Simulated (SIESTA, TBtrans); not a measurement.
# Green-function transport: H2 between adatoms on two Pt(111) faces, 3 x 3 cell (relaxed at zero bias, lead layers held), part 3 of 3

The experiment to be met: platinum break junctions in hydrogen at 4.2 K show a sharp histogram peak just below 1 G0, assigned to one H2 molecule in the contact (Measurement of the conductance of a hydrogen molecule (2002), arXiv cond-mat/0208407). Which level of theory is enough for the transmission of H2 between adatoms on two Pt(111) faces, 3 x 3 cell (relaxed at zero bias, lead layers held)? The current runs along the third cell vector; the first and last atoms are layers of the leads.

SIESTA 5.4.2 and TBtrans 5.4.2; PBE, numerical atomic orbitals (SZP), PseudoDojo norm-conserving files converted to PSML; other levels are named step by step (the session's first sound run).

So far, conductance (G₀): step 5 (transmission at zero bias, case PBE, SZP, periodic) 0.892; step 7 (case basis SZ) 0.976. Also open channels of the lead: step 5 16.2.

## 8. Self-consistent junction, 0 V, case functional LDA

This step: LDA, numerical atomic orbitals (SZP), PseudoDojo norm-conserving files converted to PSML; periodic run of the junction (SIESTA 5.4.2).

Changed here: functional LDA. The functional moves the levels of the channel against the Fermi level. The electrode was run again at this level first.

Input file DEV.fdf:

```
SystemLabel DEV
NumberOfAtoms 76
NumberOfSpecies 2
%block ChemicalSpeciesLabel
  1 78 Pt
  2 1 H
%endblock ChemicalSpeciesLabel
LatticeConstant 1.0 Ang
%block LatticeVectors
  8.421642 0.000000 0.000000
  4.210821 7.293356 0.000000
  0.000000 0.000000 24.570309
%endblock LatticeVectors
AtomicCoordinatesFormat Ang
%block AtomicCoordinatesAndAtomicSpecies
  0.000000 0.000000 1.146040 1
  1.403607 2.431119 1.146040 1
  2.807214 4.862237 1.146040 1
  2.807214 0.000000 1.146040 1
  4.210821 2.431119 1.146040 1
  5.614428 4.862237 1.146040 1
  5.614428 0.000000 1.146040 1
  7.018035 2.431119 1.146040 1
  8.421642 4.862237 1.146040 1
  1.403607 0.810373 3.438121 1
  2.807214 3.241491 3.438121 1
  4.210821 5.672610 3.438121 1
  4.210821 0.810373 3.438121 1
  5.614428 3.241491 3.438121 1
  7.018035 5.672610 3.438121 1
  7.018035 0.810373 3.438121 1
  8.421642 3.241491 3.438121 1
  9.825249 5.672610 3.438121 1
  2.807214 1.620746 5.730201 1
  4.210821 4.051864 5.730201 1
  5.614428 6.482983 5.730201 1
  5.614428 1.620746 5.730201 1
  7.018035 4.051864 5.730201 1
  8.421642 6.482983 5.730201 1
  8.421642 1.620746 5.730201 1
  9.825249 4.051864 5.730201 1
  11.228856 6.482983 5.730201 1
  4.210790 2.431101 7.740353 1
  4.210829 2.431124 9.390926 2
  4.210814 2.431115 10.595938 2
  4.210852 2.431137 12.247177 1
  1.403607 0.810373 14.255946 1
  2.807214 3.241491 14.255946 1
  4.210821 5.672610 14.255946 1
  4.210821 0.810373 14.255946 1
  5.614428 3.241491 14.255946 1
  7.018035 5.672610 14.255946 1
  7.018035 0.810373 14.255946 1
  8.421642 3.241491 14.255946 1
  9.825249 5.672610 14.255946 1
  2.807214 1.620746 16.548027 1
  4.210821 4.051864 16.548027 1
  5.614428 6.482983 16.548027 1
  5.614428 1.620746 16.548027 1
  7.018035 4.051864 16.548027 1
  8.421642 6.482983 16.548027 1
  8.421642 1.620746 16.548027 1
  9.825249 4.051864 16.548027 1
  11.228856 6.482983 16.548027 1
  0.000000 0.000000 18.840108 1
  1.403607 2.431119 18.840108 1
  2.807214 4.862237 18.840108 1
  2.807214 0.000000 18.840108 1
  4.210821 2.431119 18.840108 1
  5.614428 4.862237 18.840108 1
  5.614428 0.000000 18.840108 1
  7.018035 2.431119 18.840108 1
  8.421642 4.862237 18.840108 1
  1.403607 0.810373 21.132188 1
  2.807214 3.241491 21.132188 1
  4.210821 5.672610 21.132188 1
  4.210821 0.810373 21.132188 1
  5.614428 3.241491 21.132188 1
  7.018035 5.672610 21.132188 1
  7.018035 0.810373 21.132188 1
  8.421642 3.241491 21.132188 1
  9.825249 5.672610 21.132188 1
  2.807214 1.620746 23.424269 1
  4.210821 4.051864 23.424269 1
  5.614428 6.482983 23.424269 1
  5.614428 1.620746 23.424269 1
  7.018035 4.051864 23.424269 1
  8.421642 6.482983 23.424269 1
  8.421642 1.620746 23.424269 1
  9.825249 4.051864 23.424269 1
  11.228856 6.482983 23.424269 1
%endblock AtomicCoordinatesAndAtomicSpecies
XC.Functional LDA
XC.Authors PW92
PAO.BasisSize SZP
PAO.EnergyShift 0.01 Ry
PAO.SplitNorm 0.15
Mesh.Cutoff 250 Ry
ElectronicTemperature 300 K
Spin non-polarized
MaxSCFIterations 200
SCF.MustConverge true
SCF.DM.Tolerance 0.0001
SCF.H.Tolerance 0.001 eV
SCF.Mixer.Method Pulay
SCF.Mixer.Weight 0.05
SCF.Mixer.History 10
WriteMullikenPop 1
%block kgrid.MonkhorstPack
  3 0 0 0.0
  0 3 0 0.0
  0 0 1 0.0
%endblock kgrid.MonkhorstPack
%block TS.Elecs
  Left
  Right
%endblock TS.Elecs
%block TS.Elec.Left
  HS ELEC.TSHS
  chemical-potential Left
  semi-inf-direction -A3
  electrode-position 1
  bulk false
  Eta 0.0001 eV
  Out-of-core true
  tbt.Out-of-core false
%endblock TS.Elec.Left
%block TS.Elec.Right
  HS ELEC.TSHS
  chemical-potential Right
  semi-inf-direction +A3
  electrode-position end -1
  bulk false
  Eta 0.0001 eV
  Out-of-core true
  tbt.Out-of-core false
%endblock TS.Elec.Right
%block TS.ChemPots
  Left
  Right
%endblock TS.ChemPots
%block TS.ChemPot.Left
  mu V/2
  contour.eq
    begin
      C-Left
      T-Left
    end
%endblock TS.ChemPot.Left
%block TS.Contour.C-Left
  part circle
  from -120.0 eV + V/2 to -10 kT + V/2
  points 40
  method g-legendre
%endblock TS.Contour.C-Left
%block TS.Contour.T-Left
  part tail
  from prev to inf
  points 10
  method g-fermi
%endblock TS.Contour.T-Left
%block TS.ChemPot.Right
  mu -V/2
  contour.eq
    begin
      C-Right
      T-Right
    end
%endblock TS.ChemPot.Right
%block TS.Contour.C-Right
  part circle
  from -120.0 eV - V/2 to -10 kT - V/2
  points 40
  method g-legendre
%endblock TS.Contour.C-Right
%block TS.Contour.T-Right
  part tail
  from prev to inf
  points 10
  method g-fermi
%endblock TS.Contour.T-Right
TS.Elecs.Neglect.Principal true
TS.Contours.Eq.Pole 2.5 eV
%block TS.Contours.nEq
  neq
%endblock TS.Contours.nEq
%block TS.Contour.nEq.neq
  part line
  from -|V|/2 - 5 kT to |V|/2 + 5 kT
  delta 0.02 eV
  method mid-rule
%endblock TS.Contour.nEq.neq
SaveElectrostaticPotential true
DM.UseSaveDM true
SolutionMethod diagon
TS.HS.Save true
```

Launch:

```sh
OMP_NUM_THREADS=1 mpirun -n 4 siesta DEV.fdf > lda.scf0.out
```

Log:

```text
[...]
initatomlists: Number of atoms, orbitals, and projectors:     76   970  2378
siesta: k-grid: Number of k-points = 5
Attempting to read DM from file... Failed...
InitMesh: MESH = 72 x 72 x 240 = 1244160
[...]
iscf     Eharris(eV)        E_KS(eV)     FreeEng(eV)     dDmax    Ef(eV) dHmax(eV)
[...]
scf:   33  -263066.018046  -263066.018085  -263066.421411  0.000070 -3.272869  0.002555
   scf:   34  -263066.018020  -263066.018053  -263066.421412  0.000063 -3.272863  0.001778
   scf:   35  -263066.018035  -263066.018044  -263066.421413  0.000054 -3.272852  0.001062
   scf:   36  -263066.018019  -263066.018032  -263066.421413  0.000031 -3.272813  0.000374
[...]
SCF Convergence by DM+H criterion
max |DM_out - DM_in|         :     0.0000305400
max |H_out - H_in|      (eV) :     0.0003736336
SCF cycle converged after 36 iterations
siesta:         Total = -263066.018032
siesta:         Fermi =      -3.272813
dhscf: Vacuum level (max, mean) =    2.312343    2.274198 eV
Job completed
```

It took 5.1 min on 4 MPI ranks of Arm Neoverse V2, shared host; peak memory 1.2 GiB.

The largest force on an atom between the electrode layers is 1.1 eV/Å; atoms there that the relaxation held count too.

## 9. T(E) at 0 V, case functional LDA

This step: LDA, numerical atomic orbitals (SZP), PseudoDojo norm-conserving files converted to PSML; Hamiltonian of the periodic cell between leads' self-energies (TBtrans 5.4.2).

Input file TBT.fdf:

```
TS.Voltage 0 eV
TBT.HS DEV.TSHS
%block TBT.k
  4 0 0 0.0
  0 4 0 0.0
  0 0 1 0.0
%endblock TBT.k
%block TBT.Contour.line
  from -0.62 eV to 0.62 eV
  delta 0.04 eV
  method mid-rule
%endblock TBT.Contour.line
TBT.T.Bulk true
TBT.DOS.Gf true
TBT.T.Eig 5
TBT.Elecs.Eta 0.0001 eV
%include DEV.fdf
```

Launch:

```sh
OMP_NUM_THREADS=1 mpirun -n 4 tbtrans TBT.fdf > lda.tbt0.out
```

Log:

```text
[set-up: chosen lines alone; mixer, timer, moment and ruler lines and repeats of a warning are left out throughout]
                           *  WELCOME TO TBtrans  *
reinit: Reading from file TBT.fdf
reinit: System Label: DEV
tbt: Number of transport k-points = 10
tbt: Electronic temperature (reference)             =  300.0000 K
tbt: No applied bias
tbt:           >> Electrodes <<
tbt: >> Left
tbt:   Chemical shift                               =    0.000000 eV
tbt:   Electronic temperature                       =  300.000000 K
[...]
tbt:   Electronic temperature                       =  300.000000 K
tbt:   Electrode self-energy imaginary Eta          =  0.1000E-03 eV
ts:              >> TBtrans contour <<
 Left principal cell is perfect!
 Right principal cell is perfect!
Region (22): [A]-device
  [ 28 -- 49 ]
  [ 1 -- 27 ]
  [ 28 -- 30 ]
  [ 50 -- 76 ]
  [ 31 -- 49 ]
Region (2): [TRI] device region
tbt: [memory] sum of electrode and sparse: 32.552 MB
tbt: Estimated file size of DEV.TBT.nc: 1.167 MB
[...]
Currents (ensure entire Fermi function window):
Left -> Right, V [V] / I [A]:  0.00000     V /  0.00000     A
Left -> Right, V [V] / P [W]:  0.00000     V /  0.00000     W
```

The job ended after 5.8 min (4 MPI ranks; peak memory 0.42 GiB).

One spin. Table of transmission by energy, zero at the Fermi level:

| energy (eV) | transmission |
| --- | --- |
| -0.600 | 0.677 |
| -0.480 | 0.745 |
| -0.320 | 0.987 |
| -0.280 | 0.999 |
| -0.200 | 0.968 |
| -0.080 | 0.866 |
| 0.000 | 0.905 |
| 0.080 | 0.896 |
| 0.200 | 0.923 |
| 0.320 | 0.940 |
| 0.480 | 0.951 |
| 0.600 | 0.950 |

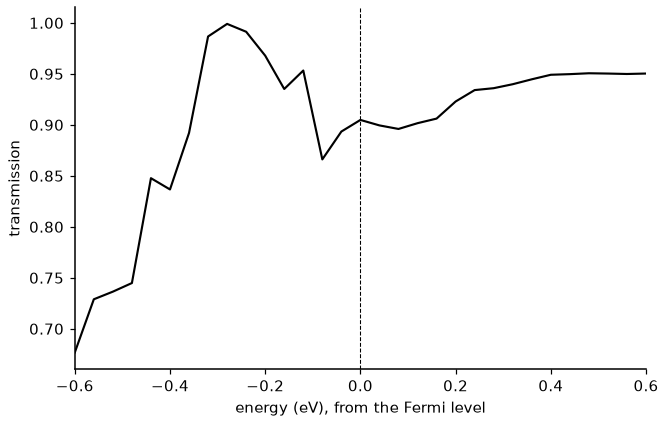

Transmission against energy.

The conductance is 0.898 G0, 0.70 % over that of the case PBE, SZP, periodic. The largest eigenchannels at the Fermi level pass 0.88 and 0.016 (means over the transverse mesh).

## 10. Levels compared

This step: transmission of one junction over levels of basis, functional and code, with cost (SIESTA post-processed).

The levels are set side by side. They share one geometry, unless a row names other leads, so they differ by the settings that each row names.

Times from shared hosts. Ladder, by row:

| level | program | T at E_F, sum over listed spins | conductance (G0) | r.m.s. of T(E) from the first row | core-minutes, all zero-bias steps |
| --- | --- | --- | --- | --- | --- |
| PBE, SZP, periodic | TBtrans | 0.9002 | 0.8922 | 0 | 43.68 |
| basis SZ | TBtrans | 0.9789 | 0.9759 | 0.1282 | 17.85 |
| functional LDA | TBtrans | 0.9048 | 0.8985 | 0.01065 | 46.81 |

1e-10 stands for smaller values and for energies where a level's lead has no channel. The transmission by energy, zero at the Fermi level:

| energy (eV) | PBE, SZP, periodic | basis SZ | functional LDA |
| --- | --- | --- | --- |
| -0.600 | 0.695 | 0.967 | 0.677 |
| -0.480 | 0.741 | 0.935 | 0.745 |
| -0.320 | 0.983 | 0.997 | 0.987 |
| -0.280 | 0.999 | 0.995 | 0.999 |
| -0.200 | 0.965 | 0.990 | 0.968 |
| -0.120 | 0.961 | 0.959 | 0.953 |
| -0.080 | 0.825 | 0.970 | 0.866 |
| 0.000 | 0.900 | 0.979 | 0.905 |
| 0.080 | 0.888 | 0.987 | 0.896 |
| 0.200 | 0.916 | 0.978 | 0.923 |
| 0.320 | 0.938 | 0.902 | 0.940 |
| 0.480 | 0.951 | 0.819 | 0.951 |
| 0.600 | 0.949 | 0.751 | 0.950 |

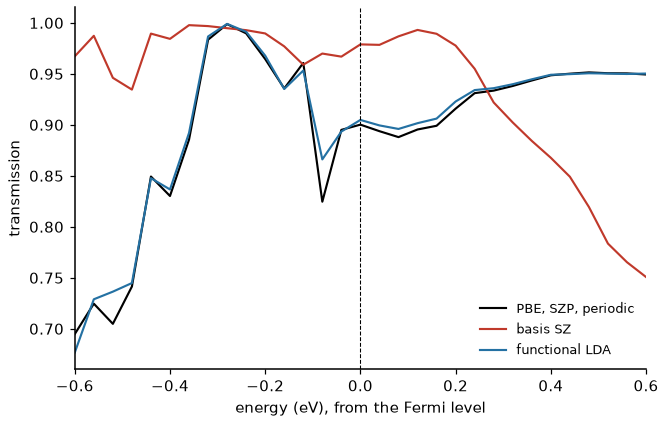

Transmission against energy.

## 11. What came out

```yaml
conductance_pbe_szp_periodic: 0.892 G₀
conductance_basis_sz: 0.976 G₀
conductance_functional_lda: 0.898 G₀
largest_force_component_left_on_a_free_atom_in_the_relaxation_shown_at_its_settings: 0.0480 eV/Å
```

**Reading.** The conductance is 0.892 G0 by PBE, SZP, periodic and spans 0.892 (PBE, SZP, periodic) to 0.976 G0 (basis SZ) over the 3 levels of the ladder counted here; side tests aren't counted. So the choice hardly matters here. Against the experiment, the case PBE, SZP, periodic gives 0.892 G0, which agrees; 3 of the 3 cases fall between 0.85 and 1 G0. A histogram averages over many geometries, of which this is one. Among rungs that give a conductance the cost spans 18 to 47 core-minutes on shared hosts, where costs within about 30 % count as alike and the number of cycles enters too; among the ladder's rungs the cheapest within 10 % of the conductance by PBE, SZP, periodic is basis SZ, a match at the Fermi level that need not hold over the whole curve. The lower face lies in the electrode layer itself, so the junction's own Hamiltonian is kept there and the leads enter by their self-energies alone. The transverse mesh and the energy step were not refined, so the conductance is not shown to be converged. Spin-orbit coupling is left out. Of the session's 11 records, 2 are not shown: repeated electrode runs and relaxations, cycles of the same form as earlier ones, some side tests of settings, or summaries that rest on unsound runs.

[Logs are printed without paths, hosts, clocks, repeated set-up lines and the standing remarks that a program may print on its own settings, such as how far it seeks lower states.]

[Hosts, paths, dates, database ids (printed as entryN), source tags and the programs' standing remarks are cut or masked in the printed files.]

[The hand estimate by Mott's formula is printed only where it lies within 25 % of the full integral.]
